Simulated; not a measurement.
# BMoN3: a trial structure relaxed

The task: take a trial cell of BMoN3 to zero force and stress.

Program: an electronic-structure code. Level of theory: DFT PBE, scalar-relativistic, plane waves, PAW. These are calculated values, not measurements.

## (1) Starting point

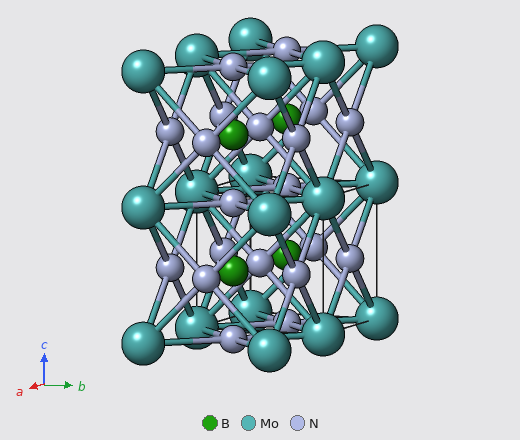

Start, viewed slightly off an axis; boron green, molybdenum teal, nitrogen light blue. 2×1×2 cells are drawn. Atoms on the faces are drawn again on the opposite ones.

Structure file:

```cif
data_structure
_symmetry_space_group_name_H-M 'Pm-3m'
_symmetry_Int_Tables_number 221
_cell_length_a 3.8744
_cell_length_b 3.8744
_cell_length_c 3.8744
_cell_angle_alpha 90.000
_cell_angle_beta 90.000
_cell_angle_gamma 90.000
_cell_volume 58.16
loop_
_atom_site_label
_atom_site_type_symbol
_atom_site_symmetry_multiplicity
_atom_site_Wyckoff_symbol
_atom_site_fract_x
_atom_site_fract_y
_atom_site_fract_z
_atom_site_occupancy
B1 B 1 b 0.50000 0.50000 0.50000 1
Mo1 Mo 1 a 0.00000 0.00000 0.00000 1
N1 N 3 c 0.00000 0.50000 0.50000 1
```

Recipe of the guess: species swapped into a database cell of ScBRh3 (Pm-3m, No. 221), with Mo on the Sc sites and N on the Rh sites. Lengths come from tabulated atomic sizes and are only a guess.

## (2) Probe: one point on a coarse mesh

File input.yaml:

```yaml
crystal:
  lattice:
    - [3.87441617, 0.0, 0.0]
    - [0.0, 3.87441617, 0.0]
    - [0.0, 0.0, 3.87441617]
  atoms:
    - { symbol: B, position: [0.5, 0.5, 0.5] }
    - { symbol: Mo, position: [0.0, 0.0, 0.0], spin: 1.0 }
    - { symbol: "N", position: [0.0, 0.5, 0.5] }
    - { symbol: "N", position: [0.5, 0.0, 0.5] }
    - { symbol: "N", position: [0.5, 0.5, 0.0] }
basis:
  ecutwfc: 420
kpoints:
  mp_grid: { grid: [4, 4, 4] }
hamiltonian:
  xc: pbe
scf:
  occupations: { method: gaussian, width: 0.1 }
  lower_state_search: "off"
output:
  forces: true
  stress: true
  eigenvalues: true
  populations: true
magnetization:
  spin_polarized: true
```

On the command line:

```sh
$ dft run input.yaml --threads 1 --pin off --max-ram 2560MiB --backend cpu --events-out ev --progress --plain --runs-dir out
```

Log (excerpt; [...] marks lines left out):

```text
[...]
SCF converged after 20 iterations
Magnetization: 0.3416 μB (16.1708 up, 15.8292 down)
Absolute magnetization: 4.7013 μB (∫|ρ↑−ρ↓|, with the PAW one-centre terms)
Spin contamination: 1.5383 ħ² per cell (⟨S²⟩ above its minimum at these occupations)
Per-site moments (μB) at R_I (Å): [(0.041654872426525866, 0.7990983350625), (2.092185582253307, 1.130095703115147), (-0.5971317290429791, 0.7990983350625), (-0.5971317290429791, 0.7990983350625), (-0.5971317290429796, 0.7990983350625)]
Free energy (F): -6254.238181 eV
[...]
E sigma→0 (E₀):  -6254.230799 eV
Entropy (-TS):   -0.014764 eV (-2.953 meV/atom)
Fermi energy:    8.818596 eV
[...]
--- Forces (eV/Å), atoms counted from 1 ---
[...]
  atom   3  N      0.00000000    -0.00000000    -0.00000000
  atom   4  N      0.00000000    -0.00000000    -0.00000000
  atom   5  N      0.00000000     0.00000000     0.00000000
[...]
--- Stress (GPa, compression-positive) ---
      -45.341122       0.000000       0.000000
        0.000000     -45.341122      -0.000000
        0.000000       0.000000     -45.341122
  P = ⅓ Tr σ = -45.3411 GPa (-453.411 kbar)
--- Band table (eV; the first three rows and the last of 20) ---
[... band rows left out ...]
[...]
--- Löwdin populations: 5 sites ---
  site symbol       q [e]    m [muB]
     0      B      2.7335     0.1250
     1     Mo     12.8434     2.5780
     2      N      5.4311    -0.7919
     3      N      5.4311    -0.7919
     4      N      5.4311    -0.7919
  spilling = 0.004054 (of n_electrons = 32.000000)
```

It took 7.3 s on 1 thread of AMD EPYC (Zen 3), shared host; peak memory 0.33 GiB.

Per atom:

```csv
atom,moment in the atom's sphere (μB),Löwdin electrons
B1,0.04,2.73
Mo2,2.09,12.84
N3,-0.60,5.43
N4,-0.60,5.43
N5,-0.60,5.43
```

The probe gives pressure -45.3 GPa, largest force 0.00 eV/Å, gap on this mesh none (metal). A guess like this is first relaxed loosely on the coarse mesh.

## (3) A loose first relaxation

Changes to input.yaml since step 2:

```diff
@@ -27 +27,6 @@
   spin_polarized: true
+relax:
+  adjacent_minimum: "off"
+  f_tol: 0.04
+  max_steps: 70
+  cell: { stress_tol: 0.4 }
```

On the command line:

```sh
$ dft run input.yaml --threads 1 --pin off --max-ram 2560MiB --backend cpu --events-out ev --progress --plain --runs-dir out
```

Log:

```text
Warning: RAYON_NUM_THREADS=1 ignored (pool sized by the plan → 1); use --threads N
Engine: dft, x86_64-unknown-linux-gnu
Pseudopotentials: kind: paw
Pseudopotential: B, paw, valence charge 3, recommended cutoff 420 eV (normal), B.paw
Pseudopotential: Mo, paw, valence charge 14, recommended cutoff 420 eV (normal), Mo.paw
Pseudopotential: N, paw, valence charge 5, recommended cutoff 420 eV (normal), N.paw
Functional definition: PBE
  parameter kappa = 0.804
  parameter beta = 0.06672455060314922
  exchange = pbe_x(kappa = kappa, mu = beta*pi^2/3)
  correlation = pbe_c(beta = beta)
Crystal: 5 atoms, lattice volume = 58.159 Å³
Basis set: ecut = 420 eV, 1141 PW (Γ), exchange–correlation on 54×54×54 points (8 copies of the dense FFT grid, shifted against one another)
Bands: 22, of which v1, the nominal top of the filled ones, is band 16 counted from 1 (15 counted from 0)
Symmetry: 48 space group operations
Space group: Pm-3m (ITA 221), of the structure as read, at distance tolerance 3.9e-5 Å
Magnetic group: BNS 221.92 (UNI 1594), of the structure as read, at distance tolerance 3.9e-5 Å
k-points: 10 of 64
Non-local potential: B, projectors of the file, l = 0: 2, l = 1: 2, l = 2: 1
Non-local potential: Mo, projectors of the file, l = 0: 3, l = 1: 2, l = 2: 2, l = 3: 1
Non-local potential: N, projectors of the file, l = 0: 2, l = 1: 2, l = 2: 1
PAW form: soft (Blöchl's): semilocal exchange-correlation on the pseudo side does not see the compensation charge
PAW one-centre angular grid: B, 110 points (default); XC on 64 Gauss nodes
PAW one-centre angular grid: Mo, 590 points (default); XC on 64 Gauss nodes
PAW one-centre angular grid: N, 110 points (default); XC on 64 Gauss nodes
Initial density: superposition of atomic densities (chi_scale 0.1, normalization cell, long waves kept (reshape's long-wave potential 0.01 eV rms))
Starting moments: Σ|m| = 1 μB on 1 of 5 sites
Initial wavefunctions: pseudopotential atomic-orbital guess
Functional: x = pbe(κ = 0.804, μ = 0.2195149727645171), c = pbe(β = 0.06672455060314922)
SCF iter   1: F=—  HF=-6257.743926 eV  |F-HF|=—  |Δ(HF+E_count)|=         —  Δρ=1.07e-1 (↑1.07e-1 ↓7.97e-2)  dr2=4.06e1  dr2_m=3.60e-1  M=0.031 μB ∫|m|=0.314 μB  β_m=0.30  ethr=3.10e-3  ⟨swp⟩=4.1  Hψ=1572  notcnv=0
preconditioner: auto → Kerker (q_TF=auto, 2.470 Å⁻¹)  [metal: Δε(μ)=0.028 eV  Ē_g=8.252 eV  σ=0.100 eV  W_gap=0.15  n_scr=18 (ndim 8)  ℏωp=23.9 eV  f_vac=0.000  D(μ)=0.83/eV (n_scr^D=0)]
spin=Collinear: Kerker preconditioning applied to the charge; magnetization (m = ρ↑ − ρ↓) channel mixes plain (no charge-response kernel on spin).
SCF iter   2: F=—  HF=-6254.699146 eV  |F-HF|=—  |Δ(HF+E_count)|=    3.04e0  Δρ=6.22e-2 (↑6.22e-2 ↓5.49e-2)  dr2=1.11e1  dr2_m=4.06e-2  M=0.833 μB ∫|m|=1.160 μB  β_m=1.00  ethr=3.10e-3  ⟨swp⟩=3.0  Hψ=1046  notcnv=0  defer=19
SCF iter   3: F=—  HF=-6254.102234 eV  |F-HF|=—  |Δ(HF+E_count)|=   5.97e-1  Δρ=2.26e-2 (↑1.87e-2 ↓2.26e-2)  dr2=1.87e0  dr2_m=1.38e-2  M=0.651 μB ∫|m|=1.378 μB  β_m=1.00  ethr=3.10e-3  ⟨swp⟩=2.2  Hψ=763  notcnv=0  defer=17
SCF iter   4: F=—  HF=-6256.536248 eV  |F-HF|=—  |Δ(HF+E_count)|=    2.43e0  Δρ=9.49e-2 (↑9.49e-2 ↓9.09e-2)  dr2=4.29e1  dr2_m=6.89e-3  M=0.767 μB ∫|m|=1.403 μB  β_m=1.00  ethr=3.10e-3  ⟨swp⟩=2.2  Hψ=844  notcnv=0  defer=13
SCF iter   5: F=—  HF=-6254.016476 eV  |F-HF|=—  |Δ(HF+E_count)|=    2.52e0  Δρ=2.18e-2 (↑2.18e-2 ↓7.67e-3)  dr2=4.43e-1  dr2_m=9.10e-2  M=1.059 μB ∫|m|=1.866 μB  β_m=1.00  ethr=3.10e-3  ⟨swp⟩=2.3  Hψ=812  notcnv=0  defer=14
SCF iter   6: F=—  HF=-6254.094255 eV  |F-HF|=—  |Δ(HF+E_count)|=   7.78e-2  Δρ=1.81e-2 (↑1.81e-2 ↓4.66e-3)  dr2=3.63e-1  dr2_m=5.24e-2  M=1.237 μB ∫|m|=2.388 μB  β_m=1.00  ethr=1.38e-3  ⟨swp⟩=1.7  Hψ=629  notcnv=0  defer=9
SCF iter   7: F=—  HF=-6254.113617 eV  |F-HF|=—  |Δ(HF+E_count)|=   1.94e-2  Δρ=7.97e-3 (↑4.62e-3 ↓7.97e-3)  dr2=1.10e-2  dr2_m=2.10e-2  M=1.128 μB ∫|m|=2.733 μB  β_m=1.00  ethr=1.13e-3  ⟨swp⟩=1.9  Hψ=512  notcnv=0  defer=9
SCF iter   8: F=—  HF=-6254.141761 eV  |F-HF|=—  |Δ(HF+E_count)|=   2.81e-2  Δρ=5.89e-3 (↑5.89e-3 ↓4.31e-3)  dr2=4.40e-3  dr2_m=1.36e-2  M=1.123 μB ∫|m|=3.030 μB  β_m=0.30  ethr=3.44e-5  ⟨swp⟩=2.5  Hψ=741  notcnv=0  defer=9
Mixer restart at iter 8: flushing history
spin-set hold released at iteration 8 (site moments contracting): the magnetisation degrees of freedom join the quasi-Newton model from the next iteration; the mixer history was flushed
SCF iter   9: F=—  HF=-6254.158316 eV  |F-HF|=—  |Δ(HF+E_count)|=   1.66e-2  Δρ=5.61e-3 (↑4.48e-3 ↓5.61e-3)  dr2=1.21e-3  dr2_m=1.35e-2  M=1.070 μB ∫|m|=3.114 μB  β_m=0.65  ethr=1.37e-5  ⟨swp⟩=1.6  Hψ=540  notcnv=0  defer=9
SCF iter  10: F=—  HF=-6254.183039 eV  |F-HF|=—  |Δ(HF+E_count)|=   2.47e-2  Δρ=7.21e-3 (↑7.21e-3 ↓3.08e-3)  dr2=2.10e-2  dr2_m=1.39e-2  M=1.053 μB ∫|m|=3.335 μB  β_m=0.43  ethr=3.79e-6  ⟨swp⟩=2.1  Hψ=701  notcnv=0  defer=9
SCF iter  11: F=—  HF=-6254.202920 eV  |F-HF|=—  |Δ(HF+E_count)|=   1.99e-2  Δρ=5.60e-3 (↑4.23e-3 ↓5.60e-3)  dr2=2.49e-3  dr2_m=1.27e-2  M=0.839 μB ∫|m|=3.651 μB  β_m=0.34  ethr=3.79e-6  ⟨swp⟩=2.3  Hψ=788  notcnv=0  defer=9
SCF iter  12: F=—  HF=-6254.219569 eV  |F-HF|=—  |Δ(HF+E_count)|=   1.66e-2  Δρ=4.42e-3 (↑3.40e-3 ↓4.42e-3)  dr2=1.70e-3  dr2_m=8.03e-3  M=0.690 μB ∫|m|=3.945 μB  β_m=0.42  ethr=3.79e-6  ⟨swp⟩=2.5  Hψ=804  notcnv=0  defer=9
SCF iter  13: F=—  HF=-6254.232601 eV  |F-HF|=—  |Δ(HF+E_count)|=   1.30e-2  Δρ=2.39e-3 (↑2.39e-3 ↓2.21e-3)  dr2=3.07e-4  dr2_m=2.70e-3  M=0.505 μB ∫|m|=4.305 μB  β_m=0.98  ethr=3.79e-6  ⟨swp⟩=2.1  Hψ=789  notcnv=0  defer=9
SCF iter  14: F=—  HF=-6254.236313 eV  |F-HF|=—  |Δ(HF+E_count)|=   3.71e-3  Δρ=3.51e-3 (↑2.53e-3 ↓3.51e-3)  dr2=9.84e-3  dr2_m=2.85e-3  M=0.293 μB ∫|m|=4.865 μB  β_m=0.99  ethr=9.59e-7  ⟨swp⟩=3.1  Hψ=1022  notcnv=0  defer=10  recentre
SCF iter  15: F=—  HF=-6254.237848 eV  |F-HF|=—  |Δ(HF+E_count)|=   1.53e-3  Δρ=7.41e-4 (↑7.41e-4 ↓5.48e-4)  dr2=1.35e-4  dr2_m=2.01e-4  M=0.380 μB ∫|m|=4.607 μB  β_m=0.99  ethr=9.59e-7  ⟨swp⟩=2.5  Hψ=828  notcnv=0  defer=10
SCF iter  16: F=—  HF=-6254.238239 eV  |F-HF|=—  |Δ(HF+E_count)|=   3.91e-4  Δρ=2.96e-4 (↑1.88e-4 ↓2.96e-4)  dr2=1.62e-4  dr2_m=8.03e-6  M=0.344 μB ∫|m|=4.688 μB  β_m=0.90  ethr=4.21e-7  ⟨swp⟩=2.1  Hψ=700  notcnv=0  defer=10
SCF iter  17: F=—  HF=-6254.238231 eV  |F-HF|=—  |Δ(HF+E_count)|=   7.67e-6  Δρ=7.27e-5 (↑7.27e-5 ↓6.65e-5)  dr2=9.67e-6  dr2_m=7.61e-7  M=0.342 μB ∫|m|=4.698 μB  β_m=0.95  ethr=4.21e-7  ⟨swp⟩=1.5  Hψ=520  notcnv=0  defer=10
SCF iter  18: F=—  HF=-6254.238180 eV  |F-HF|=—  |Δ(HF+E_count)|=   5.04e-5  Δρ=3.89e-5 (↑3.21e-5 ↓3.89e-5)  dr2=1.59e-6  dr2_m=5.07e-7  M=0.343 μB ∫|m|=4.697 μB  β_m=0.98  ethr=3.02e-8  ⟨swp⟩=1.1  Hψ=425  notcnv=0  defer=9
iter 19 did not close the SCF: its close was put off for a magnetic moment that had not settled (scf_convergence_deferred on its scf_iter line)
SCF iter  19: F=-6254.238181 eV  HF=-6254.238181 eV  |F-HF|=6.06e-9  |Δ(HF+E_count)|=   5.50e-7  Δρ=4.54e-6 (↑3.86e-6 ↓4.54e-6)  dr2=4.23e-9  dr2_m=8.45e-9  M=0.342 μB ∫|m|=4.700 μB  β_m=0.99  ethr=3.13e-10  ⟨swp⟩=5.8  Hψ=1761  notcnv=0
iter 20 did not close the SCF: its close was put off until two iterations running show no level that it waits for move by more than its bar (scf_convergence_deferred on its scf_iter line)
SCF iter  20: F=-6254.238181 eV  HF=-6254.238181 eV  |F-HF|=7.40e-10  |Δ(HF+E_count)|=   1.31e-8  Δρ=2.86e-6 (↑2.36e-6 ↓2.86e-6)  dr2=3.10e-9  dr2_m=3.20e-9  M=0.342 μB ∫|m|=4.701 μB  β_m=0.99  ethr=1.32e-11  ⟨swp⟩=1.9  Hψ=1360  notcnv=0
SCF iter  21: F=-6254.238181 eV  HF=-6254.238181 eV  |F-HF|=2.26e-10  |Δ(HF+E_count)|=   4.24e-9  Δρ=9.38e-7 (↑8.37e-7 ↓9.38e-7)  dr2=5.09e-10  dr2_m=3.39e-10  M=0.342 μB ∫|m|=4.701 μB  ethr=9.68e-12  ⟨swp⟩=1.0  Hψ=1170  notcnv=0
SCF 1 converged in 21 iterations: F = -6254.238181 eV  dr2 = 5.09e-10
relax step   1: F+E_penalty+E_count = -6254.23818104 eV  Δ(F+E_penalty+E_count) = +0.000e0 eV  max|allowed force component| = 6.206e-29 eV/Å  Δτ_max = 0.0000 Å  P = -45.342 GPa  Ω = 58.159 Å³  (21 SCF iters, dr2 threshold 1.00e-7 eV, accepted)
[... from here on, the SCF cycles and remarks between the steps are left out ...]
relax step   2: F+E_penalty+E_count = -6256.53297633 eV  Δ(F+E_penalty+E_count) = -2.295e0 eV  max|allowed force component| = 9.098e-30 eV/Å  Δτ_max = 0.0000 Å  P = -42.420 GPa  Ω = 50.061 Å³  energy of the carried Pulay correction = +2.611e-2 eV  (13 SCF iters, dr2 threshold 5.00e-7 eV, accepted)
relax step   3: F+E_penalty+E_count = -6258.16838369 eV  Δ(F+E_penalty+E_count) = -1.635e0 eV  max|allowed force component| = 6.074e-30 eV/Å  Δτ_max = 0.0000 Å  P = -24.381 GPa  Ω = 42.752 Å³  energy of the carried Pulay correction = +5.329e-2 eV  (11 SCF iters, dr2 threshold 5.00e-7 eV, accepted)
relax step   4: F+E_penalty+E_count = -6258.50918704 eV  Δ(F+E_penalty+E_count) = -3.408e-1 eV  max|allowed force component| = 1.591e-30 eV/Å  Δτ_max = 0.0000 Å  P = +18.580 GPa  Ω = 36.089 Å³  energy of the carried Pulay correction = +8.173e-2 eV  (19 SCF iters, dr2 threshold 5.00e-7 eV, accepted)
relax step   5: F+E_penalty+E_count = -6258.61050743 eV  Δ(F+E_penalty+E_count) = -1.013e-1 eV  max|allowed force component| = 1.409e-29 eV/Å  Δτ_max = 0.0000 Å  P = -1.854 GPa  Ω = 38.374 Å³  energy of the carried Pulay correction = +7.154e-2 eV  (17 SCF iters, dr2 threshold 5.00e-7 eV, accepted)
relax step   6: F+E_penalty+E_count = -6258.61301541 eV  Δ(F+E_penalty+E_count) = -2.508e-3 eV  max|allowed force component| = 3.944e-30 eV/Å  Δτ_max = 0.0000 Å  P = +0.120 GPa  Ω = 38.118 Å³  energy of the carried Pulay correction = +7.266e-2 eV  (13 SCF iters, dr2 threshold 5.00e-7 eV, accepted)
relax step   7: F+E_penalty+E_count = -6258.59798501 eV  Δ(F+E_penalty+E_count) = +1.503e-2 eV  max|allowed force component| = 1.991e-30 eV/Å  Δτ_max = 0.0000 Å  P = -0.591 GPa  Ω = 38.118 Å³  stress off target by 5.91e-1 GPa  SCF on the basis re-selected at this cell (its energy is not comparable with the rows above)  (6 SCF iters)
relax step   8: F+E_penalty+E_count = -6258.59847261 eV  Δ(F+E_penalty+E_count) = -4.876e-4 eV  max|allowed force component| = 2.183e-30 eV/Å  Δτ_max = 0.0000 Å  P = +0.021 GPa  Ω = 38.043 Å³  energy of the carried Pulay correction = +3.525e-4 eV  (11 SCF iters, dr2 threshold 5.00e-7 eV, accepted)
relax step   9: F+E_penalty+E_count = -6258.59725589 eV  Δ(F+E_penalty+E_count) = +1.217e-3 eV  max|allowed force component| = 1.065e-30 eV/Å  Δτ_max = 0.0000 Å  P = +0.004 GPa  Ω = 38.043 Å³  stress off target by 3.69e-3 GPa  SCF on the basis re-selected at this cell (its energy is not comparable with the rows above)  (8 SCF iters)
basis re-selected at this cell: Δ(F+E_penalty+E_count) = +1.217e-3 eV, ΔP = -0.018 GPa vs the last step (what re-selecting the basis moved, of the pressure what is left beyond the Pulay correction that the steps carried, after the strain that the cell walked since its last selection, with what the two solves' SCF thresholds leave and, on support functions, any second-order correction that the steps lacked; it is no measure of the basis error at this ecutwfc). This SCF's stress stands 3.69e-3 GPa from its target on what of the cell is left free (relax.cell.stress_tol is 4.00e-1 GPa) and its largest allowed force component is 1.06e-30 eV/Å (relax.f_tol is 4.00e-2 eV/Å): within both
SCF converged after 8 iterations
Magnetization: -0.0000 μB (16.0000 up, 16.0000 down)
Absolute magnetization: 0.0002 μB (∫|ρ↑−ρ↓|, with the PAW one-centre terms)
Spin contamination: 0.0000 ħ² per cell (⟨S²⟩ above its minimum at these occupations)
Per-site moments (μB) at R_I (Å): [(1.162938004003776e-7, 0.6936660133422405), (5.665791839058114e-5, 0.9809918838258729), (-2.2464512099798148e-5, 0.6936660133422405), (-2.2464512099844355e-5, 0.6936660133422405), (-2.2464512099770416e-5, 0.6936660133422405)]
Free energy (F): -6258.597256 eV
Harris-Foulkes:  -6258.597256 eV  (|F-HF|=9.09e-12)
Internal energy: -6258.573574 eV  (E = F + TS)
E sigma→0 (E₀):  -6258.585415 eV
Entropy (-TS):   -0.023682 eV (-4.736 meV/atom)
Fermi energy:    16.577911 eV
--- Per-component energies (eV) ---
  E_band       = 16.652304
  E_kinetic    = 878.630703
  E_local      = -1143.987041  (includes V_loc(G=0)·N_el)
  E_nonlocal   = 291.914037
  E_hartree    = 343.051986
  E_xc         = -394.813898
  E_vxc        = -495.190081  (∫ρ·V_xc dr)
  E_paw        = -3659.170537  (= ΣΔE_a)
  E_vpaw       = -200.819683  (= ΣTr[D̂ρ^β])
  E_aug_tail   = 0.000417  (compensation charges beyond the density's cutoff)
  E_ewald      = -2574.199241
  E_smearing   = -0.023682  (= −TS)
  E_closure    = 0.000000  (closes the sum)
  Σ components = -6258.597256   (vs F -6258.597256, Δ=0.00e0)
--- Forces (eV/Å), atoms counted from 1 ---
  atom   1  B     -0.00000000    -0.00000000    -0.00000000
  atom   2  Mo     0.00000000     0.00000000    -0.00000000
  atom   3  N     -0.00000000    -0.00000000     0.00000000
  atom   4  N     -0.00000000    -0.00000000     0.00000000
  atom   5  N      0.00000000     0.00000000     0.00000000
  max |Σ_I F_I| component: 1.58e-30 eV/Å
--- Stress (GPa, compression-positive) ---
        0.003687      -0.000000       0.000000
       -0.000000       0.003687       0.000000
        0.000000       0.000000       0.003687
  P = ⅓ Tr σ = 0.0037 GPa (0.037 kbar)
--- Band table (eV; the first three rows and the last of 20) ---
  k-point 0 ↑: bands = ["-45.7763", "-19.7350", "-19.7350", "-19.7350", "-3.2913", "3.6973", "3.6973", "8.0531", "8.0531", "8.0531", "15.2736", "15.2736", "15.2736", "15.4756", "15.4756", "15.9201", "15.9201", "15.9201", "16.5333", "16.5333", "16.5333", "18.6973"]
  k-point 1 ↑: bands = ["-45.7719", "-19.8165", "-19.7263", "-19.7263", "-2.6568", "1.9984", "3.9743", "8.0954", "8.0954", "9.8218", "12.2758", "13.7377", "13.7377", "15.2653", "15.5088", "15.5088", "16.0248", "16.1725", "18.6537", "18.7581", "18.7581", "20.3404"]
  k-point 2 ↑: bands = ["-45.7674", "-19.8967", "-19.7175", "-19.7175", "-1.4585", "0.1111", "4.3037", "8.1039", "8.1039", "10.9197", "12.2851", "13.2354", "13.7684", "13.7684", "14.1975", "14.1975", "16.1337", "16.6800", "20.1621", "20.5851", "20.5851", "24.6531"]
  k-point 9 ↓: bands = ["-45.7500", "-19.8425", "-19.8425", "-19.8425", "0.8484", "0.8484", "0.8484", "4.1783", "10.2494", "10.2494", "10.2494", "16.7862", "16.7862", "17.1761", "17.1761", "17.3575", "17.3575", "17.3575", "17.9291", "17.9291", "17.9291", "22.8032"]
--- Relaxed structure (7 steps of the walk, 7 accepted, 2 SCFs on fresh bases) ---
  F+E_penalty+E_count = -6258.59725589 eV   max|allowed force component| = 1.065e-30 eV/Å   (the final SCF, on the basis selected at the relaxed cell)
  cell:  # Å, volume = 38.0425 Å³
    - [3.363229155598742, 1.9259299443872344e-34, -2.295066517061456e-33]
    - [1.861732279574328e-33, 3.363229155598742, -3.8518598887744713e-34]
    - [-2.295066517061456e-33, -1.2839532962581572e-34, 3.363229155598742]
  atoms:
    - { symbol: B, position: [0.5, 0.5, 0.5] }
    - { symbol: Mo, position: [2.465561804673223e-33, -3.3139271568190625e-34, 1.0604566901820914e-34] }
    - { symbol: N, position: [-8.48365352145636e-34, 0.5, 0.5] }
    - { symbol: N, position: [0.5, 3.313927156819151e-34, 0.5] }
    - { symbol: N, position: [0.5, 0.5, 3.976712588180914e-35] }
--- Löwdin populations: 5 sites ---
  site symbol       q [e]    m [muB]
     0      B      2.7865     0.0000
     1     Mo     12.7836     0.0001
     2      N      5.4255    -0.0000
     3      N      5.4255    -0.0000
     4      N      5.4255    -0.0000
  spilling = 0.004793 (of n_electrons = 32.000000)
```

Wall time 49 s (1 thread of AMD EPYC (Zen 3), shared host); peak memory 0.35 GiB.

The steps of the relaxation:

```csv
step,energy from step 1 (eV/cell),largest force component (eV/Å),pressure (GPa),volume (Å³)
1,0.0000,0.0000,-45.34,58.16
2,-2.2948,0.0000,-42.42,50.06
3,-3.9302,0.0000,-24.38,42.75
4,-4.2710,0.0000,18.58,36.09
5,-4.3723,0.0000,-1.85,38.37
6,-4.3748,0.0000,0.12,38.12
7,-4.3598,0.0000,-0.59,38.12
8,-4.3603,0.0000,0.02,38.04
9,-4.3591,0.0000,0.00,38.04
```

Step 1 is the start. Steps 7, 9 each repeat the geometry before them on a plane-wave basis chosen anew, so the energy can jump there without any move.

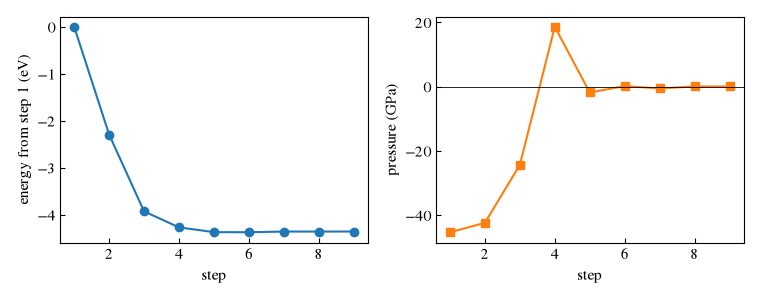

Energy and pressure along the relaxation.

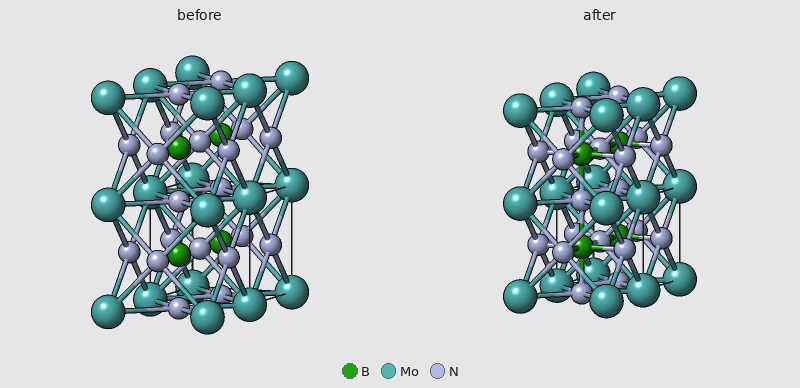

The structure before (left) and after (right) the relaxation, drawn at the same scale.

|  | before | after | change |
| --- | --- | --- | --- |
| a (Å) | 3.874 | 3.363 | -13.2 % |
| b (Å) | 3.874 | 3.363 | -13.2 % |
| c (Å) | 3.874 | 3.363 | -13.2 % |
| volume (Å³/atom) | 11.63 | 7.61 | -34.6 % |
| shortest distance (Å) | 1.937 | 1.682 | -13.2 % |
| space group (0.01 Å) | Pm-3m | Pm-3m | same |

Forces and stress were held to the start's 48 operations: a distortion of lower symmetry was not tested.

By site:

| atom | Löwdin electrons |
| --- | --- |
| B1 | 2.79 |
| Mo2 | 12.78 |
| N3 | 5.43 |
| N4 | 5.43 |
| N5 | 5.43 |

The Löwdin counts miss 0.15 of the 32 electrons, which the atomic orbitals do not span, so they are no charges.

(Part 1 of 2 ends here.)
